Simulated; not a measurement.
# Atomic motion in the optical modes of LiCNO

LiCNO, trigonal, space group R3m (No. 160). Drawn is one of the zone-centre modes. The arrows give direction and relative size of each atom's displacement. Modes computed with PBEsol by linear response (a plane-wave cutoff of 420 eV and 9 × 9 × 9 k-points), at the computed lattice constants.

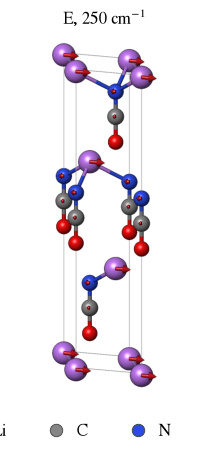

The E mode at 250 cm⁻¹ is twofold, so the motion can also point elsewhere; in it Li has 72 % of the kinetic energy. It absorbs infrared light. For polar vibrations these are the transverse frequencies; the longitudinal partner, which the crystal's own electric field lifts, lies higher.

The structure is taken as given: this run doesn't tell whether it is the form that the compound takes at room conditions.

Cost of the run (DFPT phonons, PBEsol, LiCNO, 4 atoms, k-mesh 9×9×9, cutoff 420 eV): 83 s of wall time on 2 threads of Arm Neoverse V2, shared host.
